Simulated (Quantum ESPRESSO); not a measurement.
# Single-point calculation, with input and output: Ti

System: Ti (2 atoms in the cell).
Method: Kohn-Sham DFT of a periodic cell, revPBE with D3(BJ), SG15 PBE 1.2, no spin polarisation (Quantum ESPRESSO 7.5).

The structure derives from an entry of the Crystallography Open Database. The geometry was changed: volume scaled by 0.88.

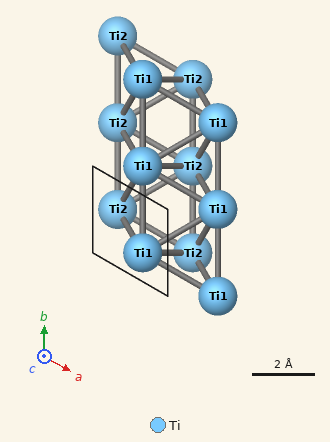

*The structure as given in the input (ball-and-stick view of the cell of the calculation, repeated 2 × 3 × 1, along the c axis; atoms are numbered from 1 in the order of the input). An atom can appear more than once, as a periodic image.*

The input
```python
import numpy as np
from ase.calculators.espresso import Espresso, EspressoProfile
from ase.io import read

atoms = read('Ti.xyz')

input_data = {
    'control': {'calculation': 'scf', 'prefix': 'pwscf', 'outdir': './tmp', 'tprnfor': True, 'tstress': True, 'disk_io': 'nowf'},
    'system': {'ecutwfc': 70.0, 'nbnd': 19, 'input_dft': 'revpbe', 'occupations': 'smearing', 'smearing': 'fd', 'degauss': 0.00367493, 'vdw_corr': 'grimme-d3', 'dftd3_version': 4},
    'electrons': {'conv_thr': 4e-10, 'electron_maxstep': 120, 'mixing_beta': 0.5, 'diagonalization': 'paro'},
}
pseudopotentials = {'Ti': 'Ti_ONCV_PBE-1.2.upf'}
profile = EspressoProfile(command='pw.x', pseudo_dir='pseudo')
dft = Espresso(profile=profile, input_data=input_data, pseudopotentials=pseudopotentials, kpts=(10, 10, 6), koffset=(1, 1, 1))
atoms.calc = dft

print(f'energy {atoms.get_potential_energy():.8f} eV')
print('forces (eV/A)')
print(np.round(atoms.get_forces(), 6))
print('stress (eV/A^3, Voigt)')
print(np.round(atoms.get_stress(), 8))
print(f'Fermi level {dft.get_fermi_level():.4f} eV')
```

File Ti.xyz
```
2
Lattice="2.8269377157 0.0000000000 0.0000000000 -1.4134688578 2.4481998767 0.0000000000 0.0000000000 0.0000000000 4.4847689862" Properties=species:S:1:pos:R:3 pbc="T T T"
Ti     1.4134688580      0.8160666255      3.3635767396
Ti    -0.0000000001      1.6321332512      1.1211922466
```

Hardware: 1 thread of Intel Xeon @ 2.80GHz (Skylake/Cascade Lake), 24 GiB of memory available, shared host.

Run as:
```bash
OMP_NUM_THREADS=1 python run.py
```

What the program printed
```
energy -3142.90662108 eV
forces (eV/A)
[[-0. -0.  0.]
 [ 0. -0.  0.]]
stress (eV/A^3, Voigt)
[-0.03802274 -0.03802274 -0.04018592 -0.         -0.          0.        ]
Fermi level 15.5099 eV
```

Summary

```json
{"quantity": "outcome", "value": "converged"}
{"quantity": "space group (tolerance 0.01 Å)", "value": "P6₃/mmc (194)"}
{"quantity": "electrons treated", "value": "24"}
{"quantity": "free energy", "value": "−3142.9069 eV"}
{"quantity": "gap on the k-point mesh", "value": "none (metallic)"}
{"quantity": "pressure", "value": "6.21 GPa"}
{"quantity": "largest force (length of the vector)", "value": "under 0.001 eV/Å"}
{"quantity": "wall time", "value": "80 s"}
{"quantity": "peak memory", "value": "0.1 GiB"}
```

Notes

Settings chosen away from the usual ones: diagonalization set to paro; kshift set to [1, 1, 1]. Further notes kept with the run: potentials made for another functional. Points of doubt noted for this run: potentials made for another functional. The cell is under a pressure of 6.2 GPa at this level, so it is not at its equilibrium volume.
